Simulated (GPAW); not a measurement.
## How Cu3N absorbs and reflects light

Wanted: where Cu3N starts to absorb, how strongly, and its refractive index. The cell comes from an older database entry, whose edges can differ from later determinations, mostly by under a per cent.

Main program and level: GPAW 26.7.0; DFT, PBE, plane-wave PAW (GPAW data sets), scalar-relativistic, RPA, optical limit.

The database entry behind the starting cell differs from later determinations by our own check (0.1 to 0.3 % short, probably kX units), so it need not match the best structure at ambient conditions.

### Step 1. Set-up

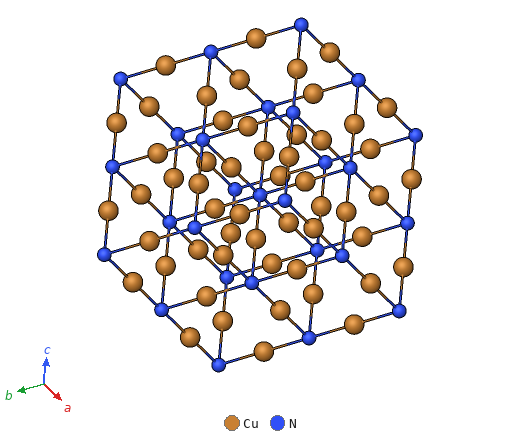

The starting structure, seen from a free direction (copper orange, nitrogen blue). 2×2×2 cells are drawn. Some periodic images of atoms are drawn too.

As a file:

```
Cu N
1.0
     3.80700    0.00000    0.00000
     0.00000    3.80700    0.00000
     0.00000    0.00000    3.80700
Cu N
3 1
Direct
  0.00000 0.00000 0.50000
  0.00000 0.50000 0.00000
  0.50000 0.00000 0.00000
  0.00000 0.00000 0.00000
```

### Step 2. Bands for the response

At the fixed density, many empty bands are solved on the mesh of the response, since the spectrum sums over them.

This step: DFT, PBE, plane-wave PAW (GPAW data sets), scalar-relativistic, bands at fixed density (GPAW 26.7.0).

The input, nscf.py:

```python
from ase.dft.bandgap import bandgap
from gpaw import GPAW, FermiDirac

calc = GPAW('gs.gpw').fixed_density(kpts={'size': (8, 8, 8), 'gamma': True}, nbands=66, convergence={'bands': 60},
                                    occupations=FermiDirac(0.001), txt='nscf.txt')
print('gap (eV)', bandgap(calc, output=None)[0])
print('direct gap (eV)', bandgap(calc, direct=True, output=None)[0])
print('top band over the Fermi level (eV)', min(calc.get_eigenvalues(kpt=k)[59] for k in range(len(calc.get_ibz_k_points()))) - calc.get_fermi_level())
calc.write('full.gpw', mode='all')
```

Started as:

```
> OMP_NUM_THREADS=1 python nscf.py
```

Numbers of over 12 decimals in the logs are rounded to 6 here.

What it wrote:

```text
Diagonalizing LCAO Hamiltonian
Converting LCAO to pw mode
convergence criteria:
- Maximum integral of absolute [eigenst]ate change: 4e-08 eV^2 / valence electron
maximum number of iterations: 150

SCF iterations
|iter     |      energy | eigst |  dens |
|iter:   1||             | +3.39 |       |
|iter:   2||             | +2.15 |       |
|iter:   3||             | +0.81 |       |
|iter:   4||             | -0.42 |       |
|iter:   5||             | -1.26 |       |
|iter:   6||             | -2.08 |       |
|iter:   7||             | -2.77 |       |
|iter:   8||             | -3.41 |       |
|iter:   9||             | -3.93 |       |
|iter:  10||             | -4.49 |       |
|iter:  11||             | -5.02 |       |
|iter:  12||             | -5.43 |       |
|iter:  13||             | -5.68 |       |
|iter:  14||             | -5.85 |       |
|iter:  15||             | -5.97 |       |
|iter:  16||             | -6.13 |       |
|iter:  17||             | -6.23 |       |
|iter:  18||             | -6.40 |       |
|iter:  19||             | -6.49 |       |
|iter:  20||             | -6.65 |       |
|iter:  21||             | -6.74 |       |
|iter:  22||             | -6.83 |       |
|iter:  23||             | -7.05 |       |
|iter:  24||             | -7.21 |       |
|iter:  25||             | -7.17 |       |
|iter:  26||             | -7.23 |       |
|iter:  27||             | -7.56c|       |
SCF steps: 27
  __  _  _
 | _ |_)|_||  |
 |__||  | ||/\| - 26.7.0

Versions:
  Python: 3.12.14
  ASE:    3.29.0
  Numpy:  2.5.5
  Scipy:  1.18.1
  Libxc:  7.0.0

Input parameters:
  mode=PW(ecut=500.0),
  convergence={'bands': 60},
  gpts=array([20, 20, 20]),
  kpts=MonkhorstPack(size=(8, 8, 8), gamma=True),
  maxiter=150,
  nbands=66,
  occupations=Occupations(name='fermi-dirac', width=0.001, fixmagmom=False),
  parallel={},
  xc=XC(name='PBE')

--- standard output ---
gap (eV) 0.166211
direct gap (eV) 0.706790
top band over the Fermi level (eV) 39.617521
```

Wall time 94 s (1 thread of Arm Neoverse V1, shared host); peak memory 0.21 GiB.

Read-outs, printed or worked out from the files:

| Quantity | Value |
| --- | --- |
| gap on the k-mesh | 0.1662 eV |
| direct gap on the mesh | 0.7068 eV |

### Step 3. Dielectric function, RPA

Local fields let the induced charge screen the field inside the cell, which as a rule lowers ε, most along directions where the density is uneven.

This step: DFT, PBE, plane-wave PAW (GPAW data sets), scalar-relativistic, RPA, optical limit (GPAW 26.7.0).

The input, df.py:

```python
from gpaw.response.df import DielectricFunction

df = DielectricFunction('full.gpw', frequencies={'type': 'nonlinear', 'domega0': 0.03, 'omega2': 8},
                        ecut=50,
                        eta=0.15,
                        nbands=60,
                        txt='df.txt')
for direction in ['x']:
    df.get_dielectric_function(xc='RPA', direction=direction, filename=f'df_{direction}.csv')
```

Started as:

```
> OMP_NUM_THREADS=1 python df.py
```

What it wrote:

```text
Using integrator: PointIntegrator
NonLinearFrequencyDescriptor(from 0.000 to 61.537 eV, 491 points)
Nonperiodic BCs:  [False False False]
Using integrator: PointIntegrator
NonLinearFrequencyDescriptor(from 0.000 to 61.537 eV, 491 points)
Nonperiodic BCs:  [False False False]

Calculating chi0 body with:
    Ground state adapter containing:
    Number of spins: 1
    Number of kpoints: 512
    Number of irreducible kpoints: 35
    Number of completely occupied states: 19
    Number of partially occupied states: 19

    Linear response parametrization:
    q_c: [0.0, 0.0, 0.0]
    Number of frequency points: 491
    Planewave cutoff: 50.0
    Number of bands: 60
    Number of planewaves: 33
    Broadening (eta): 0.15

Integrating chi0 body.

Symmetries of q_c:
    Direct symmetries (Uq -> q): 48
    Indirect symmetries (TUq -> q): 0
In total 48 allowed symmetries.

35 groups of equivalent kpoints. 93.1640625% reduction.

Integral kind: spectral function

Calculating chi0 optical extensions with:
    Ground state adapter containing:
    Number of spins: 1
    Number of kpoints: 512
    Number of irreducible kpoints: 35
    Number of completely occupied states: 19
    Number of partially occupied states: 19

    Linear response parametrization:
    Number of frequency points: 491
    Planewave cutoff: 50.0
    Number of bands: 60
    Number of planewaves: 33
    Broadening (eta): 0.15
Integrating chi0 head and wings.

Symmetries of q_c:
    Direct symmetries (Uq -> q): 48
    Indirect symmetries (TUq -> q): 0
In total 48 allowed symmetries.

35 groups of equivalent kpoints. 93.1640625% reduction.

Integral kind: spectral function wings
```

The job ended after 11 s (1 thread; peak memory 0.24 GiB).

Read-outs, printed or worked out from the files:

- electronic dielectric constant ε∞, mean over x, y and z (by symmetry where fewer were run): 16.64

The Im ε, E ∥ x has structure finer than the step of the table below, so its rows give means over 1 eV, whole bins alone (the curve runs from 0 to 14.0 eV). Peaks (eV: height): 1.3: 21.1, 2.5: 11.4, 3.6: 9.75.

Sum at mesh points, not converged in k; values under the direct gap are tails of Lorentzian lines. Im ε, E ∥ x against photon energy; means over each step:

```csv
photon energy (eV),"Im ε, E ∥ x"
1,11.2
2,8.23
3,7.63
4,6.59
5,4.54
6,4.35
7,3.55
8,2.91
9,2.90
10,2.44
11,1.57
12,1.25
13,1.21
```

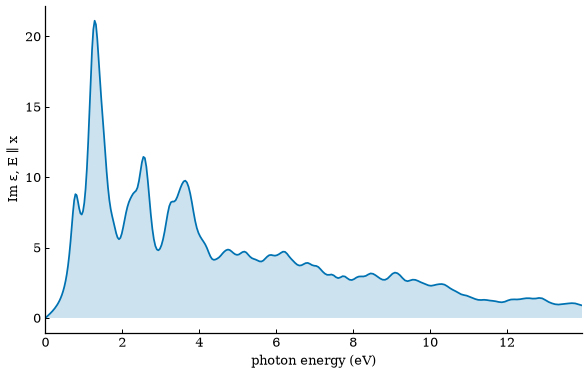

Im ε, E ∥ x against photon energy.

The reflectivity at normal incidence, E ∥ x has structure finer than the step of the table below, so its rows give means over 1 eV, whole bins alone (the curve runs from 0 to 14.0 eV). Peaks (eV: height): 1.3: 49.7, 2.6: 40.5, 3.8: 40.5, 6.3: 28.1, 10.7: 30.6, 13.1: 23.7.

Sum at mesh points, not converged in k. Reflectivity at normal incidence, E ∥ x against photon energy; means over each step:

```csv
photon energy (eV),"reflectivity at normal incidence, E ∥ x (%)"
1,43.7
2,33.0
3,31.8
4,33.7
5,24.9
6,25.2
7,25.3
8,21.0
9,23.4
10,25.9
11,27.9
12,17.7
13,19.9
```

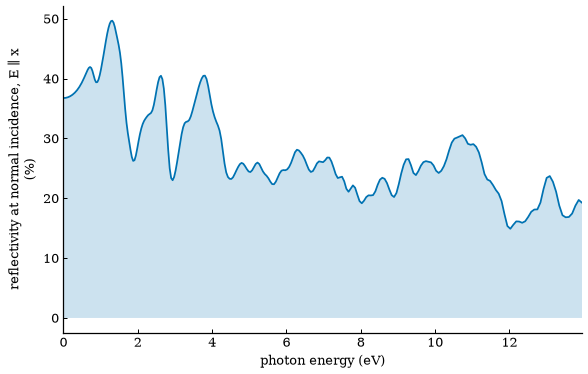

Reflectivity at normal incidence, E ∥ x against photon energy.

Sum at mesh points, not converged in k; values under the direct gap are tails of Lorentzian lines. The Im ε, E ∥ x by photon energy; read off at these points:

```csv
photon energy (eV),without local fields,with local fields
0.00,0,0
0.50,2.47,2.33
1.00,8.55,7.99
1.28,22.4,21.1
1.50,14.4,13.8
2.00,6.68,6.17
2.50,11.9,10.9
3.00,5.42,5.06
3.50,9.84,9.16
3.59,10.3,9.68
4.00,6.10,5.92
4.50,4.52,4.28
5.00,4.69,4.49
5.50,4.30,4.10
6.00,4.51,4.45
6.50,3.90,3.89
7.00,3.81,3.71
7.50,3.12,3.02
8.00,2.87,2.73
8.50,3.32,3.14
9.00,3.48,3.08
9.50,2.93,2.68
10.00,2.46,2.30
10.50,2.34,2.15
11.00,1.65,1.54
11.50,1.41,1.26
12.00,1.51,1.22
12.50,1.74,1.40
13.00,1.39,1.27
13.50,1.20,1.01
```

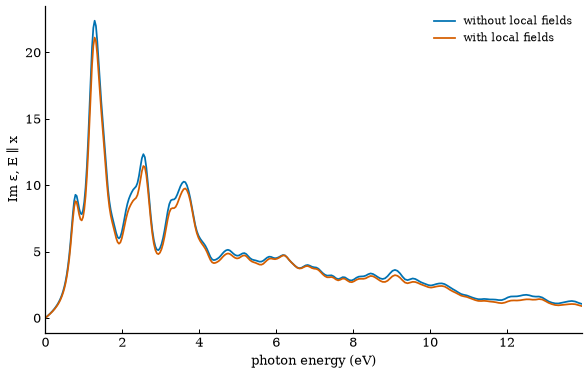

Im ε, E ∥ x against photon energy.

The loss function −Im 1/ε at q → 0, E ∥ x has structure finer than the step of the table below, so its rows give means over 1 eV, whole bins alone (the curve runs from 0 to 14.0 eV). Peaks (eV: height): 11.9: 0.898.

Sum at mesh points, not converged in k; values under the direct gap are tails of Lorentzian lines. The loss function −Im 1/ε at q → 0, E ∥ x by energy loss; means over each step:

```csv
energy loss (eV),"loss function −Im 1/ε at q → 0, E ∥ x"
1,0.0270
2,0.0841
3,0.107
4,0.163
5,0.206
6,0.220
7,0.283
8,0.338
9,0.343
10,0.400
11,0.589
12,0.794
13,0.832
```

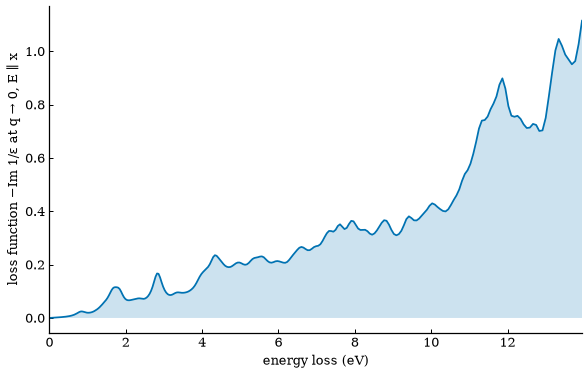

Loss function −Im 1/ε at q → 0, E ∥ x, plotted against energy loss.

From ε follow the optical constants at some laser and lamp lines:

```csv
wavelength (nm),n,k,R (%),1/α
800,2.60,2.290,42.9,28 nm
532,2.96,1.516,34.1,28 nm
405,2.55,1.105,26.2,29 nm
365,2.60,1.620,33.3,18 nm
308,1.65,1.747,34.5,14 nm
248,1.72,1.307,24.4,15 nm
193,1.46,1.406,27.3,11 nm
```

Below the direct gap, k and the depth come from the tails of the Lorentzian lines, not from transitions.

Rows near the edge hang on the gap, which this functional as a rule makes too small, and phonon-assisted absorption is left out.

### Step 4. Outcome

| Quantity | Value |
| --- | --- |
| electronic dielectric constant ε∞, mean over x, y and z (by symmetry where fewer were run) (RPA) | 16.6 |

**Reading.** At this level (PBE, RPA) Cu3N has ε∞ = 16.6 and n = 4.28 at 1550 nm. On the mesh the gap is 0.17 eV and the least direct gap 0.71 eV, so on this mesh the band edges lie at different points. Local fields change the static value along x from 17.59 to 16.64 (-5 %). Excitons and phonon-assisted transitions are missing; PBE gaps are as a rule too small, which pulls the onset down and ε∞ up. The gap is small and seen on the mesh alone; bands may touch between the points, and no carriers' term was added. In this version of GPAW the matrix elements of the optical limit are incomplete, which can lower ε − 1 by up to a tenth where first-row anions or d states rule, and shift it by more in d metals. The sum runs over mesh points 0.21 Å⁻¹ apart with no interpolation, so peaks are partly noise of the mesh; over so small a direct gap single mesh points weigh heavily, so ε∞, n and their changes from run to run can be far off.

[Machine, clock and banner lines and Python warnings are left out of the logs.]

[Logs are printed without paths, hosts, clocks, repeated set-up lines and the standing remarks that a program may print on its own settings, such as how far it seeks lower states.]

[Hosts, paths, dates, database ids (printed as entryN), source tags and the programs' standing remarks are cut or masked in the printed files.]
